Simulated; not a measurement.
# Cs2CdCl4: optical spectrum from first principles

Wanted: where Cs2CdCl4 starts to absorb, how strongly, and its refractive index.

Program: an electronic-structure code. Level of theory: DFT, PBEsol, plane-wave PAW, default files, scalar-relativistic, independent-particle optical response without local fields. Results are calculated unless marked as measured.

## 1. Starting point

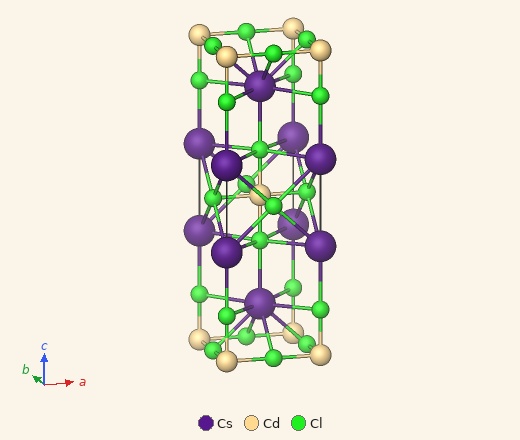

Start, viewed slightly off an axis; caesium purple, cadmium orange, chlorine green. This picture shows the conventional cell, with its axes. Some periodic images of atoms are drawn too.

## 2. Ground state and bands

The self-consistent density comes first; it also tells whether there is a gap, which decides the occupations and the need for a Drude term.

This step: DFT, PBEsol, plane-wave PAW, default files, scalar-relativistic, ground state.

The input, input.yaml:

```yaml
crystal:
  lattice:
    - [-2.63, 2.63, 8.44]
    - [2.63, -2.63, 8.44]
    - [2.63, 2.63, -8.44]
  atoms:
    - { symbol: Cs, position: [0.643, 0.643, 0.0] }
    - { symbol: Cs, position: [0.357, 0.357, 0.0] }
    - { symbol: Cd, position: [0.0, 0.0, 0.0] }
    - { symbol: Cl, position: [0.0, 0.5, 0.5] }
    - { symbol: Cl, position: [0.5, 0.0, 0.5] }
    - { symbol: Cl, position: [0.851, 0.851, 0.0] }
    - { symbol: Cl, position: [0.149, 0.149, 0.0] }
kpoints:
  mp_grid: { grid: [7, 7, 7] }
  band_path:
    path:
      - [[0.0, 0.0, 0.0], [-0.5, 0.5, 0.0], [-0.5, 0.5, -0.04855082], [-0.27427541, 0.27427541, -0.27427541], [0.0, 0.0, 0.0], [0.5, 0.5, -0.5], [0.27427541, 0.72572459, -0.72572459], [0.0, 0.5, -0.5], [-0.25, 0.75, -0.25], [0.04855082, 0.95144918, -0.5], [0.5, 0.5, -0.5]]
      - [[-0.5, 0.5, 0.0], [-0.25, 0.75, -0.25]]
    npoints: 4
scf:
  occupations: { method: fermi_dirac, width: 0.05 }
  n_extra_bands: 11
hamiltonian:
  xc: pbesol
  pseudopotentials: { kind: paw }
output:
  forces: true
  stress: true
  populations: true
  write_bands: true
```

The run is started by

```
$ dft run input.yaml --threads 4 --pin off --max-ram 8192MiB --backend cpu --events-out ev --progress --plain --runs-dir out
```

Numbers of over 12 decimals in the logs are rounded to 6 here.

The log of the run:

```text
basis.fft_grid_basis auto: the FFT boxes are laid along the combinations [[1, 0, 1], [0, 1, 1], [0, 0, 1]] of the cell's own vectors, 5.260, 5.260 and 9.223 Å long. The dense box has 36×36×64 points. Along the cell's own vectors, as sized, it would have 64×64×64, 3.16 times as many. Of the 16 symmetry operations that the crystal satisfies within crystal.symmetry.tolerance (time reversal apart; of a slab, those that k [...]
scf.n_extra_bands = 11 over 33 filled bands (N_el = 66.0): the run solves 44 bands
Engine: dft, x86_64-unknown-linux-gnu
Pseudopotentials: kind: paw
Pseudopotential: Cs, paw, valence charge 9, recommended cutoff 420 eV (normal), Cs.paw
Pseudopotential: Cd, paw, valence charge 20, recommended cutoff 420 eV (normal), Cd.paw
Pseudopotential: Cl, paw, valence charge 7, recommended cutoff 420 eV (normal), Cl.paw
Functional definition: PBEsol
  exchange = pbesol_x
  correlation = pbesol_c
Crystal: 7 atoms, lattice volume = 233.515 Å³
Basis set: ecut = 420 eV, 4589 PW (Γ), FFT grids on a1+a3, a2+a3, a3, exchange–correlation on 72×72×128 points (8 copies of the dense FFT grid, shifted against one another)
Bands: 44, of which v1, the nominal top of the filled ones, is band 33 counted from 1 (32 counted from 0)
Symmetry: 16 space group operations
Space group: I4/mmm (ITA 139), of the structure as read, at distance tolerance 6.2e-5 Å
k-points: 40 of 343
Non-local potential: Cs, projectors of the file, l = 0: 3, l = 1: 2, l = 2: 2, l = 3: 2
Non-local potential: Cd, projectors of the file, l = 0: 3, l = 1: 2, l = 2: 2, l = 3: 1
Non-local potential: Cl, projectors of the file, l = 0: 2, l = 1: 2, l = 2: 2
PAW form: soft (Blöchl's): semilocal exchange-correlation on the pseudo side does not see the compensation charge
PAW frozen core: Cs, regenerated for the run's functional, and the local potential with it (the file was generated under x = pbe(κ = 0.804, μ = 0.219515), c = pbe(β = 0.066725))
PAW frozen core: Cd, regenerated for the run's functional, and the local potential with it (the file was generated under x = pbe(κ = 0.804, μ = 0.219515), c = pbe(β = 0.066725))
PAW frozen core: Cl, regenerated for the run's functional, and the local potential with it (the file was generated under x = pbe(κ = 0.804, μ = 0.219515), c = pbe(β = 0.066725))
PAW one-centre angular grid: Cs, 194 points (default); XC on 64 Gauss nodes
PAW one-centre angular grid: Cd, 590 points (default); XC on 64 Gauss nodes
PAW one-centre angular grid: Cl, 110 points (default); XC on 64 Gauss nodes
Initial density: superposition of atomic densities (neutral atoms: chi_scale 0, normalization atom), corrected by the library's trained network
Initial wavefunctions: pseudopotential atomic-orbital guess
Functional: x = pbesol(κ = 0.804, μ = 0.123457), c = pbesol(β = 0.046)
SCF iter   1: F=—  HF=-23610.426770 eV  |F-HF|=—  |Δ(HF+E_count)|=         —  Δρ=3.64e-3  dr2=4.01e-2  ethr=1.77e-3  ⟨swp⟩=8.7  Hψ=8583  notcnv=0  defer=45
preconditioner: auto → Resta (q_TF=auto, 2.210 Å⁻¹)  ε∞=3.0  [insulator: Δε(μ)=3.286 eV  Ē_g=13.098 eV  σ=0.050 eV  W_gap=1.00  n_scr=32 (ndim 8)  ℏωp=18.5 eV  f_vac=0.125  D(μ)=0.00/eV (n_scr^D=0)  ε∞_Penn≈3.0]
SCF iter   2: F=—  HF=-23610.416406 eV  |F-HF|=—  |Δ(HF+E_count)|=   1.04e-2  Δρ=1.40e-3  dr2=5.82e-3  ethr=6.08e-5  ⟨swp⟩=2.1  Hψ=3116  notcnv=0  defer=94
SCF iter   3: F=—  HF=-23610.415389 eV  |F-HF|=—  |Δ(HF+E_count)|=   1.02e-3  Δρ=3.70e-4  dr2=2.04e-4  ethr=8.82e-6  ⟨swp⟩=2.0  Hψ=2615  notcnv=0  defer=94
SCF iter   4: F=—  HF=-23610.415493 eV  |F-HF|=—  |Δ(HF+E_count)|=   1.04e-4  Δρ=1.28e-4  dr2=4.85e-5  ethr=3.09e-7  ⟨swp⟩=2.0  Hψ=2691  notcnv=0  defer=94
SCF iter   5: F=—  HF=-23610.415623 eV  |F-HF|=—  |Δ(HF+E_count)|=   1.31e-4  Δρ=2.87e-5  dr2=2.42e-6  ethr=7.36e-8  ⟨swp⟩=2.0  Hψ=2847  notcnv=0  defer=94
SCF iter   6: F=—  HF=-23610.415626 eV  |F-HF|=—  |Δ(HF+E_count)|=   2.67e-6  Δρ=1.10e-5  dr2=2.77e-7  ethr=3.66e-9  ⟨swp⟩=2.0  Hψ=2647  notcnv=0  defer=94
SCF iter   7: F=-23610.415626 eV  HF=-23610.415626 eV  |F-HF|=1.38e-9  |Δ(HF+E_count)|=   1.21e-7  Δρ=2.74e-6  dr2=2.60e-8  ethr=1.52e-10  ⟨swp⟩=11.7  Hψ=8625  notcnv=0
SCF 1 converged in 7 iterations: F = -23610.415626 eV  dr2 = 2.60e-8
  greatest PAW one-centre occupation: 1.000 electrons in one spin orbital (limit 2), on the Cd atom at site 2 (counted from 0), in its partial waves of l = 0
NSCF: frozen V_eff on 46 k-points
SCF converged after 7 iterations
Free energy (F): -23610.415626 eV
Harris-Foulkes:  -23610.415626 eV  (|F-HF|=1.38e-9)
Internal energy: -23610.415626 eV  (E = F + TS)
E sigma→0 (E₀):  -23610.415626 eV
Fermi energy:    4.472765 eV
--- Per-component energies (eV) ---
  E_band       = -733.326405
  E_kinetic    = 1434.385707
  E_local      = -7451.504083  (includes V_loc(G=0)·N_el)
  E_nonlocal   = 216.644984
  E_hartree    = 3300.948903
  E_xc         = -945.520880
  E_vxc        = -959.814269  (∫ρ·V_xc dr)
  E_paw        = -16549.791150  (= ΣΔE_a)
  E_vpaw       = -574.940090  (= ΣTr[D̂ρ^β])
  E_aug_tail   = 0.000383  (compensation charges beyond the density's cutoff)
  E_ewald      = -3616.523498
  E_core_change = 0.944008  (= ΣΔE_core)
  E_smearing   = -0.000000  (= −TS)
  E_closure    = -0.000000  (closes the sum)
  Σ components = -23610.415626   (vs F -23610.415626, Δ=0.00e0)
--- Forces (eV/Å), atoms counted from 1 ---
  atom   1  Cs    -0.00000000    -0.00000000    -0.12629410
  atom   2  Cs     0.00000000     0.00000000     0.12629410
  atom   3  Cd     0.00000000     0.00000000     0.00000000
  atom   4  Cl     0.00000000     0.00000000     0.00000000
  atom   5  Cl     0.00000000     0.00000000     0.00000000
  atom   6  Cl     0.00000000     0.00000000    -0.36683681
  atom   7  Cl     0.00000000     0.00000000     0.36683681
  max |Σ_I F_I| component: 1.67e-16 eV/Å
--- Stress (GPa, compression-positive) ---
       -0.138958       0.000000       0.000000
        0.000000      -0.138958       0.000000
        0.000000      -0.000000       0.379478
  P = ⅓ Tr σ = 0.0339 GPa (0.339 kbar)
--- Band table (eV; the first three rows and the last of 40) ---
  k-point 0: bands = [... 29 lower, 2.0052, 2.1025, 2.1952, 2.1952, 6.0480, 7.9430, 8.9078, 9.1322, ... 7 higher]
  k-point 1: bands = [... 29 lower, 2.1053, 2.1078, 2.2299, 2.2639, 6.5104, 8.3215, 8.8695, 9.4968, ... 7 higher]
  k-point 2: bands = [... 29 lower, 2.2292, 2.3296, 2.3791, 2.3867, 7.5868, 8.8160, 8.9693, 9.8915, ... 7 higher]
  k-point 39: bands = [... 29 lower, 1.9823, 2.1775, 2.1789, 2.2515, 6.5323, 8.3168, 8.5215, 9.1687, ... 7 higher]
--- Löwdin populations: 7 sites ---
  site symbol       q [e]
     0     Cs      8.2233
     1     Cs      8.2233
     2     Cd     18.6334
     3     Cl      7.6487
     4     Cl      7.6487
     5     Cl      7.6530
     6     Cl      7.6530
  spilling = 0.004798 (of n_electrons = 66.000000)
```

It took 25 s on 4 threads of Intel Xeon at 2.50GHz (Skylake/Cascade Lake), shared host; peak memory 0.81 GiB; 86 s of CPU time.

Read-outs, printed or worked out from the files:

```
free energy                  : -23610.4156 eV
Fermi energy                 : 4.473 eV
gap by band count            : 3.356 eV
electrons                    : 66
symmetry operations          : 16
pressure                     : 0.03385 GPa
gap on the k-mesh            : 3.356 eV
volume                       : 233.5 Å³
gap on the path              : 3.257 eV
least direct gap on the path : 3.853 eV
```

There is a gap, 3.26 eV on the path, so no carriers' term is needed. The cell is left with a pressure of 0.0 GPa and forces up to 0.37 eV/Å, as it stands unrelaxed at this level.

The electronic bands at the labelled points (eV, zero at the Fermi level; v1 is the highest filled band, c1 the lowest empty one):

| point | v4 | v3 | v2 | v1 | c1 | c2 | c3 | c4 |
| --- | --- | --- | --- | --- | --- | --- | --- | --- |
| Γ | -2.47 | -2.37 | -2.28 | -2.28 | 1.57 | 3.47 | 4.43 | 4.66 |
| X | -2.08 | -2.07 | -1.80 | -1.68 | 3.81 | 4.63 | 4.65 | 4.74 |
| Y | -2.10 | -2.08 | -1.81 | -1.73 | 3.87 | 4.48 | 4.54 | 4.84 |
| S | -2.48 | -2.46 | -2.08 | -1.79 | 3.42 | 4.61 | 4.68 | 5.58 |
| Γ | -2.47 | -2.37 | -2.28 | -2.28 | 1.57 | 3.47 | 4.43 | 4.66 |
| Z | -2.46 | -2.46 | -2.26 | -2.26 | 1.88 | 3.72 | 3.87 | 4.47 |
| S1 | -2.48 | -2.46 | -2.08 | -1.79 | 3.42 | 4.61 | 4.68 | 5.58 |
| N | -2.47 | -2.46 | -2.07 | -1.80 | 3.54 | 4.50 | 4.80 | 5.56 |
| P | -2.12 | -2.08 | -1.82 | -1.68 | 4.05 | 4.05 | 4.67 | 5.02 |
| Y1 | -2.10 | -2.08 | -1.81 | -1.73 | 3.87 | 4.48 | 4.54 | 4.84 |
| Z | -2.46 | -2.46 | -2.26 | -2.26 | 1.88 | 3.72 | 3.87 | 4.47 |
| jump to X | -2.08 | -2.07 | -1.80 | -1.68 | 3.81 | 4.63 | 4.65 | 4.74 |
| P | -2.12 | -2.08 | -1.82 | -1.68 | 4.05 | 4.05 | 4.67 | 5.02 |

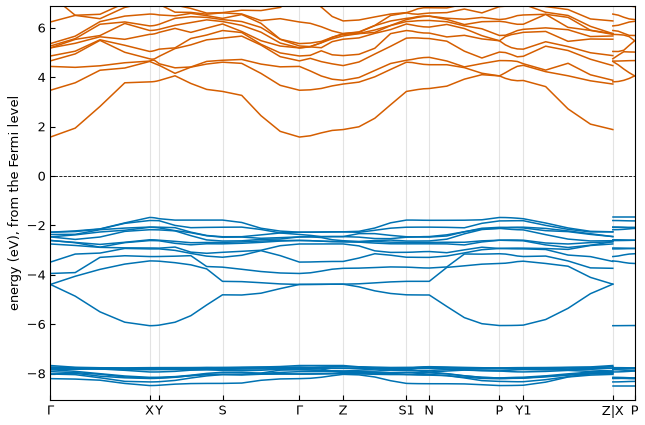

Electronic bands along the path; lines of filled and empty bands in two colours.

## 3. Spectrum

With the density converged, the vertical transitions are summed over the zone.

This step: DFT, PBEsol, plane-wave PAW, default files, scalar-relativistic, independent-particle optical response without local fields.

input.yaml, the sections that differ from step 2:

```yaml
kpoints:
  mp_grid: { grid: [7, 7, 7] }
scf:
  occupations: { method: fixed }
output:
  optics:
    e_range: [0, 14]
    de: 0.05
    sigma: 0.1
    nscf_kmesh: { grid: [6, 6, 6] }
    bands: { spectra_wanted_up_to: 14 }
# crystal, hamiltonian: as in step 2
```

The log of the run:

```text
[...]
Crystal: 7 atoms, lattice volume = 233.515 Å³
Basis set: ecut = 420 eV, 4589 PW (Γ), FFT grids on a1+a3, a2+a3, a3
Bands: 40, of which v1, the nominal top of the filled ones, is band 33 counted from 1 (32 counted from 0)
Symmetry: 16 space group operations
[...]
k-points: 40 of 343
[...]
SCF iter   1: F=—  HF=-23610.427228 eV  |F-HF|=—  |Δ(HF+E_count)|=         —  Δρ=3.70e-3  dr2=4.17e-2  ethr=1.77e-3  ⟨swp⟩=5.5  Hψ=5580  notcnv=0  defer=165
[...]
SCF iter  10: F=-23610.415664 eV  HF=-23610.415664 eV  |F-HF|=3.64e-12  |Δ(HF+E_count)|=  5.09e-11  Δρ=3.99e-8  dr2=5.23e-12  ethr=1.00e-12  ⟨swp⟩=14.4  Hψ=7939  notcnv=0
SCF 1 converged in 10 iterations: F = -23610.415664 eV  dr2 = 5.23e-12
[...]
NSCF: frozen V_eff on 30 k-points
[...]
output.optics: what the bands over the 96 summed would add to eps1, eps2 and the energy-loss function is held between a lower and an upper bound (7 Lanczos steps). eps1, eps2 and their loss function (loss_summed_bands) are given on every row as the summed bands alone make them. Along an axis, on a row where the two bounds hold the loss function to about 1 % of the greater of itself and 0.5 % of |1/eps|, its cell (loss_completed) is given, with the completed eps1 and eps2 that it is formed of (a cell that is left empty reads nan in the table and null in the record). The two bounds hold it so along every axis on all 281 rows up to 14.000 eV. [rest of the remark cut]
SCF converged after 10 iterations
Free energy (F): -23610.415664 eV
[...]
Internal energy: -23610.415664 eV  (E = F + TS)
E sigma→0 (E₀):  -23610.415664 eV
Fermi energy:    2.692251 eV
[...]
--- Band table (eV; the first three rows and the last of 40) ---
  k-point 0: bands = [... 29 lower, 2.0053, 2.1025, 2.1952, 2.1952, 6.0480, 7.9430, 8.9078, 9.1322, ... 3 higher]
  k-point 1: bands = [... 29 lower, 2.1053, 2.1078, 2.2299, 2.2639, 6.5104, 8.3214, 8.8695, 9.4968, ... 3 higher]
  k-point 2: bands = [... 29 lower, 2.2293, 2.3296, 2.3792, 2.3867, 7.5867, 8.8160, 8.9692, 9.8915, ... 3 higher]
  k-point 39: bands = [... 29 lower, 1.9824, 2.1775, 2.1789, 2.2515, 6.5322, 8.3168, 8.5215, 9.1687, ... 3 higher]
```

Run time: 2.7 min. Hardware: 4 threads; peak memory 2.4 GiB; 9.4 min of CPU time.

Numbers from this step:

```
electronic dielectric constant ε∞, mean over x, y and z (by symmetry where fewer were run) : 3.273
absorption onset, first axis (α over 10⁴ cm⁻¹, or the direct gap if that lies higher)      : 3.853 eV
main peak of Im epsilon, first axis                                                        : 8.266 eV
least direct gap on the mesh                                                               : 3.853 eV
bands summed                                                                               : 96
spectra valid up to                                                                        : 19.75 eV
program's estimate of the k-sum error in Im epsilon                                        : 0.47 %
electrons in the f-sum                                                                     : 43.33
```

The Im ε has structure finer than the step of the table below, so its rows give means over 1 eV, whole bins alone (the curve runs from 0 to 14 eV). Peaks (eV: height): E ∥ x or y 6.2: 3.13, 8.2: 4.70, 12.2: 3.58; E ∥ z 6.2: 4.16, 7.7: 4.34, 12.2: 3.74, 13.1: 3.22.

Im ε against photon energy; means over each step:

```
photon energy (eV)  E ∥ x or y  E ∥ z
                 3           0      0
                 4       0.569  0.423
                 5        1.24  0.728
                 6        2.20   2.58
                 7        2.45   3.16
                 8        3.70   3.41
                 9        3.03   3.07
                10        1.98   2.40
                11        2.20   2.60
                12        3.16   2.94
                13        2.69   2.95
```

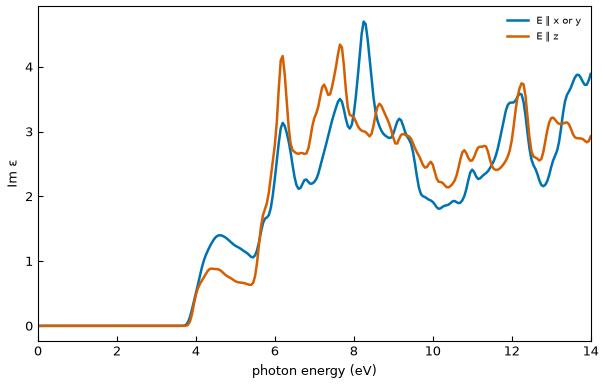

Im ε against photon energy.

(Continued in part 2 of 2.)

[Logs are printed without paths, hosts, clocks, repeated set-up lines and the standing remarks that a program may print on its own settings, such as how far it seeks lower states.]

[Hosts, paths, dates, database ids (printed as entryN), source tags and the programs' standing remarks are cut or masked in the printed files.]
